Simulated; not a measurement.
**Geometry relaxation, with input and output: Ta$_{24}$N$_{23}$F (part 1 of 3)**

System: Ta$_{24}$N$_{23}$F (defect cell, 48 atoms in the cell).
Method: DFT PBE, scalar-relativistic, plane waves, PAW, spin-polarised.

The structure derives from an entry of the Crystallography Open Database.

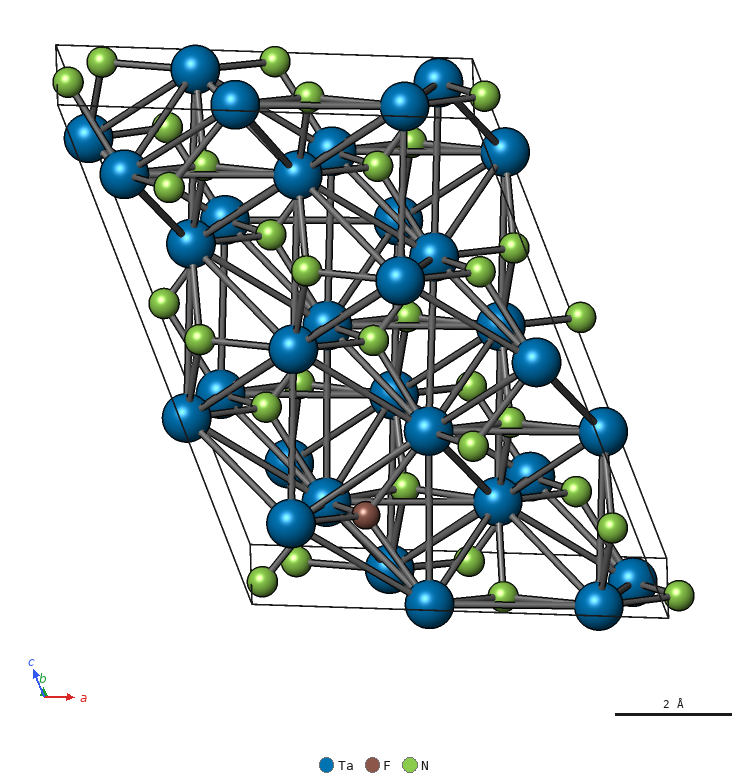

**Figure 1.** The input geometry (ball-and-stick view of the cell of the calculation, seen at an oblique angle). An atom can appear more than once, as a periodic image.

**The input**
```yaml
crystal:
  lattice:
    - [-4.575, 2.641377, 4.94]
    - [4.575, -2.641377, 4.94]
    - [4.575, 7.924132, -4.94]
  atoms:
    - { symbol: Ta, position: [0.1713159312, 0.001251201, 0.1664319636], spin: 0.5 }
    - { symbol: Ta, position: [0.6692247208, 0.4944739996, 0.1653405005] }
    - { symbol: Ta, position: [0.5, 0.833334, 0.333333] }
    - { symbol: Ta, position: [0.0, 0.333334, 0.333333] }
    - { symbol: Ta, position: [0.833333, 0.666667, 0.5] }
    - { symbol: Ta, position: [0.333333, 0.166667, 0.5] }
    - { symbol: Ta, position: [0.166666, 0.5, 0.666667] }
    - { symbol: Ta, position: [0.666666, 0.0, 0.666667] }
    - { symbol: Ta, position: [0.5, 0.333334, 0.833333] }
    - { symbol: Ta, position: [0.0, 0.833334, 0.833333] }
    - { symbol: Ta, position: [0.833333, 0.166667, 0.0] }
    - { symbol: Ta, position: [0.333333, 0.666667, 0.0] }
    - { symbol: Ta, position: [0.2561586435, 0.4134784218, 0.1623769706], spin: 0.5 }
    - { symbol: Ta, position: [0.75, 0.916666, 0.166667] }
    - { symbol: Ta, position: [0.5807254239, 0.245617062, 0.33360862], spin: 0.5 }
    - { symbol: Ta, position: [0.083334, 0.75, 0.333333] }
    - { symbol: Ta, position: [0.916667, 0.083333, 0.5] }
    - { symbol: Ta, position: [0.416667, 0.583333, 0.5] }
    - { symbol: Ta, position: [0.25, 0.916666, 0.666667] }
    - { symbol: Ta, position: [0.75, 0.416666, 0.666667] }
    - { symbol: Ta, position: [0.583334, 0.75, 0.833333] }
    - { symbol: Ta, position: [0.083334, 0.25, 0.833333] }
    - { symbol: Ta, position: [0.916667, 0.583333, 0.0] }
    - { symbol: Ta, position: [0.4277111064, 0.0799577057, 0.002524755], spin: 0.5 }
    - { symbol: F, position: [0.3511140265, 0.195524127, 0.1647670013], spin: 0.5 }
    - { symbol: "N", position: [0.859166, 0.6925, 0.166667] }
    - { symbol: "N", position: [0.6860850741, 0.0279226156, 0.3324738261] }
    - { symbol: "N", position: [0.1936849972, 0.5229061971, 0.3375873665] }
    - { symbol: "N", position: [0.025833, 0.859167, 0.5] }
    - { symbol: "N", position: [0.5260585079, 0.3618933913, 0.4996144666] }
    - { symbol: "N", position: [0.359166, 0.6925, 0.666667] }
    - { symbol: "N", position: [0.859166, 0.1925, 0.666667] }
    - { symbol: "N", position: [0.6925, 0.525834, 0.833333] }
    - { symbol: "N", position: [0.1912511617, 0.0320039328, 0.8361254423] }
    - { symbol: "N", position: [0.0276783762, 0.3618194431, 0.0026163363] }
    - { symbol: "N", position: [0.5242116757, 0.8611487176, -0.0022307106] }
    - { symbol: "N", position: [0.4495591905, 0.6226310675, 0.1713805875] }
    - { symbol: "N", position: [0.9427967543, 0.1109366592, 0.165784122] }
    - { symbol: "N", position: [0.7773326191, 0.4457899174, 0.3328460766] }
    - { symbol: "N", position: [0.2753563291, 0.9400561044, 0.3370581771] }
    - { symbol: "N", position: [0.109167, 0.275833, 0.5] }
    - { symbol: "N", position: [0.609167, 0.775833, 0.5] }
    - { symbol: "N", position: [0.4425, 0.109166, 0.666667] }
    - { symbol: "N", position: [0.9425, 0.609166, 0.666667] }
    - { symbol: "N", position: [0.775834, 0.9425, 0.833333] }
    - { symbol: "N", position: [0.275834, 0.4425, 0.833333] }
    - { symbol: "N", position: [0.1081725516, 0.7736814047, -0.004099018] }
    - { symbol: "N", position: [0.6033086828, 0.2837997728, -0.0018440849] }
magnetization:
  spin_polarized: true
basis:
  ecutwfc: 420
  fft_grid_basis: typed
kpoints:
  mp_grid: { grid: [2, 2, 2] }
hamiltonian:
  xc: pbe
  pseudopotentials: { kind: paw }
scf:
  occupations: { method: gaussian, width: 0.05 }
output:
  forces: true
  stress: false
  eigenvalues: false
  bader: false
  write_density: false
  volumetric_format: npy
  populations: true
relax:
  adjacent_minimum: "off"
  max_steps: 30
  f_tol: 0.05
```

Machine: 8 threads of Arm Neoverse V2, 24 GiB of memory available, shared host.

Command:
```bash
dft run input.yaml --threads 8 --pin off --max-ram 16384MiB --backend cpu --events-out ev --progress --plain --runs-dir out
```

**The program's output**
```
settings of this run that can trade accuracy for cost: output.eigenvalues: false. Do not mix this run's numbers with those of runs without the same settings; the input reference describes each key
Engine: dft, aarch64-unknown-linux-gnu
Pseudopotentials: kind: paw
Pseudopotential: Ta, paw, valence charge 13, recommended cutoff 420 eV (normal), Ta.paw
Pseudopotential: F, paw, valence charge 7, recommended cutoff 420 eV (normal), F.paw
Pseudopotential: N, paw, valence charge 5, recommended cutoff 420 eV (normal), N.paw
Functional definition: PBE
  parameter kappa = 0.804
  parameter beta = 0.06672455060314922
  exchange = pbe_x(kappa = kappa, mu = beta*pi^2/3)
  correlation = pbe_c(beta = beta)
Crystal: 48 atoms, lattice volume = 477.572 Å³
Basis set: ecut = 420 eV, 9363 PW (Γ), exchange–correlation on 100×100×144 points (8 copies of the dense FFT grid, shifted against one another)
Bands: 267, of which v1, the nominal top of the filled ones, is band 217 counted from 1 (216 counted from 0)
Symmetry: 1 space group operations
Space group: P1 (ITA 1), of the structure as read, at distance tolerance 7.8e-5 Å
Magnetic group: BNS 1.1 (UNI 1), of the structure as read, at distance tolerance 7.8e-5 Å
k-points: 8
Non-local potential: Ta, projectors of the file, l = 0: 3, l = 1: 2, l = 2: 2, l = 3: 1
Non-local potential: F, projectors of the file, l = 0: 2, l = 1: 2, l = 2: 1
Non-local potential: N, projectors of the file, l = 0: 2, l = 1: 2, l = 2: 1
PAW form: soft (Blöchl's): semilocal exchange-correlation on the pseudo side does not see the compensation charge
PAW one-centre angular grid: Ta, 590 points (default); XC on 64 Gauss nodes
PAW one-centre angular grid: F, 110 points (default); XC on 64 Gauss nodes
PAW one-centre angular grid: N, 110 points (default); XC on 64 Gauss nodes
Initial density: superposition of atomic densities (chi_scale 0.1, normalization cell, long waves kept (reshape's long-wave potential 0.41 eV rms))
Starting moments: Σ|m| = 2.5 μB on 5 of 48 sites
Initial wavefunctions: pseudopotential atomic-orbital guess
Functional: x = pbe(κ = 0.804, μ = 0.2195149727645171), c = pbe(β = 0.06672455060314922)
SCF iter   1: F=—  HF=-248020.247089 eV  |F-HF|=—  |Δ(HF+E_count)|=         —  Δρ=8.82e-2 (↑8.82e-2 ↓7.76e-2)  dr2=2.91e2  dr2_m=3.34e-1  M=0.803 μB ∫|m|=0.903 μB  β_m=0.30  ethr=3.10e-3  ⟨swp⟩=5.4  Hψ=16242  notcnv=0  defer=175
Mixer restart at iter 1: flushing history
preconditioner: auto → Kerker (q_TF=auto, 2.685 Å⁻¹)  [metal: Δε(μ)=0.006 eV  Ē_g=11.190 eV  σ=0.050 eV  W_gap=0.07  n_scr=154 (ndim 8)  ℏωp=26.4 eV  f_vac=0.000  D(μ)=29.89/eV (n_scr^D=300)]
spin=Collinear: Kerker preconditioning applied to the charge; magnetization (m = ρ↑ − ρ↓) channel mixes plain (no charge-response kernel on spin).
SCF iter   2: F=—  HF=-247991.830451 eV  |F-HF|=—  |Δ(HF+E_count)|=    2.84e1  Δρ=4.69e-2 (↑4.69e-2 ↓3.99e-2)  dr2=1.21e2  dr2_m=1.88e-1  M=0.371 μB ∫|m|=0.696 μB  β_m=0.48  ethr=3.10e-3  ⟨swp⟩=4.1  Hψ=9436  notcnv=0  defer=630
SCF iter   3: F=—  HF=-247974.256121 eV  |F-HF|=—  |Δ(HF+E_count)|=    1.76e1  Δρ=1.63e-2 (↑1.57e-2 ↓1.63e-2)  dr2=1.04e1  dr2_m=2.42e-2  M=0.226 μB ∫|m|=0.422 μB  β_m=0.63  ethr=3.10e-3  ⟨swp⟩=5.8  Hψ=9029  notcnv=0  defer=612
SCF iter   4: F=—  HF=-247976.000355 eV  |F-HF|=—  |Δ(HF+E_count)|=    1.74e0  Δρ=6.27e-3 (↑5.67e-3 ↓6.27e-3)  dr2=1.45e0  dr2_m=8.81e-4  M=0.131 μB ∫|m|=0.197 μB  β_m=0.80  ethr=2.39e-3  ⟨swp⟩=4.9  Hψ=8481  notcnv=0  defer=617
SCF iter   5: F=—  HF=-247976.389748 eV  |F-HF|=—  |Δ(HF+E_count)|=   3.89e-1  Δρ=2.89e-3 (↑2.63e-3 ↓2.89e-3)  dr2=2.15e-1  dr2_m=3.29e-4  M=0.074 μB ∫|m|=0.119 μB  β_m=0.90  ethr=3.33e-4  ⟨swp⟩=5.0  Hψ=6582  notcnv=0  defer=621
SCF iter   6: F=—  HF=-247976.353779 eV  |F-HF|=—  |Δ(HF+E_count)|=         —  Δρ=9.05e-4 (↑9.05e-4 ↓8.22e-4)  dr2=3.79e-2  dr2_m=8.31e-5  M=0.021 μB ∫|m|=0.041 μB  β_m=0.90  ethr=4.96e-5  ⟨swp⟩=3.5  Hψ=6746  notcnv=0  defer=623
SCF iter   7: F=—  HF=-247976.362349 eV  |F-HF|=—  |Δ(HF+E_count)|=   8.57e-3  Δρ=4.16e-4 (↑4.16e-4 ↓3.74e-4)  dr2=9.82e-3  dr2_m=7.82e-6  M=0.014 μB ∫|m|=0.020 μB  β_m=0.95  ethr=8.72e-6  ⟨swp⟩=2.1  Hψ=7377  notcnv=0  defer=623
SCF iter   8: F=—  HF=-247976.362390 eV  |F-HF|=—  |Δ(HF+E_count)|=   4.18e-5  Δρ=1.38e-4 (↑1.31e-4 ↓1.38e-4)  dr2=3.39e-4  dr2_m=2.07e-6  M=0.008 μB ∫|m|=0.011 μB  β_m=0.89  ethr=2.26e-6  ⟨swp⟩=2.8  Hψ=6288  notcnv=0  defer=623
SCF iter   9: F=—  HF=-247976.362368 eV  |F-HF|=—  |Δ(HF+E_count)|=   2.26e-5  Δρ=5.01e-5 (↑3.92e-5 ↓5.01e-5)  dr2=1.32e-4  dr2_m=4.18e-7  M=0.004 μB ∫|m|=0.005 μB  β_m=0.95  ethr=7.81e-8  ⟨swp⟩=2.3  Hψ=6231  notcnv=0  defer=623
SCF iter  10: F=—  HF=-247976.362389 eV  |F-HF|=—  |Δ(HF+E_count)|=   2.09e-5  Δρ=1.54e-5 (↑1.50e-5 ↓1.54e-5)  dr2=4.94e-6  dr2_m=1.41e-7  M=0.002 μB ∫|m|=0.003 μB  β_m=0.97  ethr=3.04e-8  ⟨swp⟩=2.4  Hψ=5870  notcnv=0  defer=623
SCF iter  11: F=-247976.362387 eV  HF=-247976.362390 eV  |F-HF|=2.72e-6  |Δ(HF+E_count)|=   8.72e-7  Δρ=1.11e-5 (↑1.03e-5 ↓1.11e-5)  dr2=3.02e-6  dr2_m=1.71e-8  M=0.001 μB ∫|m|=0.001 μB  ethr=1.14e-9  ⟨swp⟩=1.0  Hψ=11743  notcnv=0
WARN: the starting moments were not kept: the SCF closed with an absolute magnetisation of 1.2e-3 μB, where they sum to 2.5 μB in size (5 sites). That is at most 0.1 of that sum. Measured as dr2_m measures the in/out step, that magnetisation stands 2.7e-8 eV from none, at or under the dr2_threshold of 6.3e-5 eV: it is no larger than a step whose dr2_m would equal this threshold. The system may hold no moment; this SCF shows only that its start led to no more than that. To try another start: raise the starting moments (crystal.atoms[].spin, magnetization.per_species, magnetization.initial_magnetization, or on a non-collinear deck that types none of these the spinor_matrix: blocks that start its atoms; where the total moment is fixed, keep their sum and leave initial_magnetization as it is; typed ones take the place of any that the run laid by itself, positive ones on a crystal's lanthanoids without a Hubbard term where scf.initial_density.shell_occupations: [] is typed) or, if the notice of its spin-set hold's release reads "site moments contracting" or "site moments show no strong build", lengthen the hold (scf.mixing.spin_hold: { on: { confirm: 4 } }). Each may lead to a state that holds a moment. A second SCF, from the converged charge density, with the starting moments and any scf.initial_density.shell_occupations laid on it anew, would have followed, and was not run: the deck does not ask for one (magnetization.retry_lost_moments is false, the default). To let it run, set magnetization.retry_lost_moments: true and run the deck again, where that key's refused combinations let it; where memory then withholds it, that run's warning says so.
SCF 1 converged in 11 iterations: F = -247976.362387 eV  dr2 = 3.02e-6
  greatest PAW one-centre occupation: 1.000 electrons in one spin orbital (limit 2), on the Ta atom at site 2 (counted from 0), in its partial waves of l = 0
relax step   1: F+E_penalty+E_count = -247976.36238693 eV  Δ(F+E_penalty+E_count) = +0.000e0 eV  max|allowed force component| = 5.920e0 eV/Å  Δτ_max = 0.0000 Å  (11 SCF iters, dr2 threshold 6.25e-5 eV, accepted)
Initial density: handed on by an earlier stage of this run
Starting moments: Σ|m| = 2.5 μB on 5 of 48 sites; this step starts from the density that it was given
Initial wavefunctions: those handed on with the density
iter 1 solved again at ethr=5.10e-4 eV; its pass at ethr=3.10e-3 eV (dr2=2.21e0 eV) is discarded
SCF iter   1: F=—  HF=-247981.143658 eV  |F-HF|=—  |Δ(HF+E_count)|=         —  Δρ=9.08e-3 (↑9.08e-3 ↓8.84e-3)  dr2=2.25e0  dr2_m=1.60e-2  M=-0.005 μB ∫|m|=0.046 μB  β_m=0.30  ethr=5.10e-4  ⟨swp⟩=1.9  Hψ=15084  notcnv=0  defer=618
preconditioner: auto → Kerker (q_TF=auto, 2.685 Å⁻¹)  [metal: Δε(μ)=0.020 eV  Ē_g=10.484 eV  σ=0.050 eV  W_gap=0.23  n_scr=154 (ndim 8)  ℏωp=26.3 eV  f_vac=0.000  D(μ)=11.01/eV (n_scr^D=76)]
spin=Collinear: Kerker preconditioning applied to the charge; magnetization (m = ρ↑ − ρ↓) channel mixes plain (no charge-response kernel on spin).
SCF iter   2: F=—  HF=-247980.957907 eV  |F-HF|=—  |Δ(HF+E_count)|=   1.86e-1  Δρ=6.52e-3 (↑6.52e-3 ↓6.38e-3)  dr2=1.24e0  dr2_m=8.53e-3  M=-0.005 μB ∫|m|=0.036 μB  β_m=0.65  ethr=5.10e-4  ⟨swp⟩=1.2  Hψ=4280  notcnv=0  defer=623
SCF iter   3: F=—  HF=-247980.699438 eV  |F-HF|=—  |Δ(HF+E_count)|=   2.58e-1  Δρ=1.07e-3 (↑1.06e-3 ↓1.07e-3)  dr2=5.47e-2  dr2_m=1.19e-5  M=-0.003 μB ∫|m|=0.009 μB  β_m=0.72  ethr=2.85e-4  ⟨swp⟩=3.0  Hψ=7138  notcnv=0  defer=628
SCF iter   4: F=—  HF=-247980.692545 eV  |F-HF|=—  |Δ(HF+E_count)|=   6.89e-3  Δρ=5.05e-4 (↑5.05e-4 ↓5.04e-4)  dr2=1.28e-2  dr2_m=9.80e-6  M=-0.002 μB ∫|m|=0.004 μB  β_m=0.84  ethr=1.26e-5  ⟨swp⟩=2.0  Hψ=6011  notcnv=0  defer=628
SCF iter   5: F=—  HF=-247980.694174 eV  |F-HF|=—  |Δ(HF+E_count)|=   1.63e-3  Δρ=2.10e-4 (↑2.10e-4 ↓2.10e-4)  dr2=2.82e-3  dr2_m=1.39e-7  M=-0.001 μB ∫|m|=0.001 μB  β_m=0.92  ethr=2.94e-6  ⟨swp⟩=2.0  Hψ=6214  notcnv=0  defer=628
SCF iter   6: F=—  HF=-247980.696104 eV  |F-HF|=—  |Δ(HF+E_count)|=   1.93e-3  Δρ=1.53e-4 (↑1.53e-4 ↓1.52e-4)  dr2=1.77e-3  dr2_m=1.05e-8  M=-0.001 μB ∫|m|=0.001 μB  β_m=0.96  ethr=6.50e-7  ⟨swp⟩=2.0  Hψ=6214  notcnv=0  defer=628
SCF iter   7: F=—  HF=-247980.696415 eV  |F-HF|=—  |Δ(HF+E_count)|=   3.11e-4  Δρ=8.90e-5 (↑8.90e-5 ↓8.85e-5)  dr2=4.98e-4  dr2_m=1.41e-8  M=-0.000 μB ∫|m|=0.001 μB  β_m=0.98  ethr=4.08e-7  ⟨swp⟩=2.0  Hψ=6219  notcnv=0  defer=628
SCF iter   8: F=—  HF=-247980.696350 eV  |F-HF|=—  |Δ(HF+E_count)|=   6.49e-5  Δρ=5.38e-5 (↑5.33e-5 ↓5.38e-5)  dr2=6.52e-5  dr2_m=4.42e-9  M=-0.000 μB ∫|m|=0.000 μB  β_m=0.86  ethr=1.15e-7  ⟨swp⟩=2.1  Hψ=6225  notcnv=0  defer=628
SCF iter   9: F=—  HF=-247980.696359 eV  |F-HF|=—  |Δ(HF+E_count)|=   9.05e-6  Δρ=1.60e-5 (↑1.57e-5 ↓1.60e-5)  dr2=1.73e-5  dr2_m=8.97e-10  M=-0.000 μB ∫|m|=0.000 μB  β_m=0.93  ethr=1.50e-8  ⟨swp⟩=2.0  Hψ=6212  notcnv=0  defer=628
SCF iter  10: F=-247980.696334 eV  HF=-247980.696379 eV  |F-HF|=4.57e-5  |Δ(HF+E_count)|=   2.01e-5  Δρ=2.44e-5 (↑2.42e-5 ↓2.44e-5)  dr2=4.86e-5  dr2_m=1.68e-10  M=-0.000 μB ∫|m|=0.000 μB  ethr=3.98e-9  ⟨swp⟩=1.4  Hψ=10180  notcnv=0
the starting moments were not kept: the SCF closed with an absolute magnetisation of 1.4e-4 μB, where they sum to 2.5 μB in size (5 sites). That is at most 0.1 of that sum. Measured as dr2_m measures the in/out step, that magnetisation stands 6.4e-10 eV from none, at or under the dr2_threshold of 1.0e-4 eV: it is no larger than a step whose dr2_m would equal this threshold.
SCF 2 converged in 10 iterations: F = -247980.696334 eV  dr2 = 4.86e-5
relax step   2: F+E_penalty+E_count = -247980.69633350 eV  Δ(F+E_penalty+E_count) = -4.334e0 eV  max|allowed force component| = 3.282e0 eV/Å  Δτ_max = 0.1222 Å  (10 SCF iters, dr2 threshold 1.00e-4 eV, accepted)
[... from here on the SCF iterations and repeated set-up lines of each step are left out, up to the last step ...]
SCF 3 converged in 9 iterations: F = -247984.570288 eV  dr2 = 7.88e-6
relax step   3: F+E_penalty+E_count = -247984.57028841 eV  Δ(F+E_penalty+E_count) = -3.874e0 eV  max|allowed force component| = 3.156e0 eV/Å  Δτ_max = 0.2000 Å  (9 SCF iters, dr2 threshold 1.00e-4 eV, accepted)
SCF 4 converged in 8 iterations: F = -247989.421329 eV  dr2 = 5.48e-5
relax step   4: F+E_penalty+E_count = -247989.42132886 eV  Δ(F+E_penalty+E_count) = -4.851e0 eV  max|allowed force component| = 4.618e0 eV/Å  Δτ_max = 0.1948 Å  (8 SCF iters, dr2 threshold 1.00e-4 eV, accepted)
SCF 5 converged in 9 iterations: F = -247995.446268 eV  dr2 = 1.52e-5
relax step   5: F+E_penalty+E_count = -247995.44626818 eV  Δ(F+E_penalty+E_count) = -6.025e0 eV  max|allowed force component| = 3.427e0 eV/Å  Δτ_max = 0.1953 Å  (9 SCF iters, dr2 threshold 1.00e-4 eV, accepted)
SCF 6 converged in 9 iterations: F = -248000.236257 eV  dr2 = 1.63e-5
relax step   6: F+E_penalty+E_count = -248000.23625747 eV  Δ(F+E_penalty+E_count) = -4.790e0 eV  max|allowed force component| = 2.348e0 eV/Å  Δτ_max = 0.1948 Å  (9 SCF iters, dr2 threshold 1.00e-4 eV, accepted)
SCF 7 converged in 10 iterations: F = -248003.621430 eV  dr2 = 4.75e-5
```

The run behind this (48 atoms in its input) took 14 min of wall time on 8 threads of Arm Neoverse V2. The machine was shared with other jobs. The program was a development build.
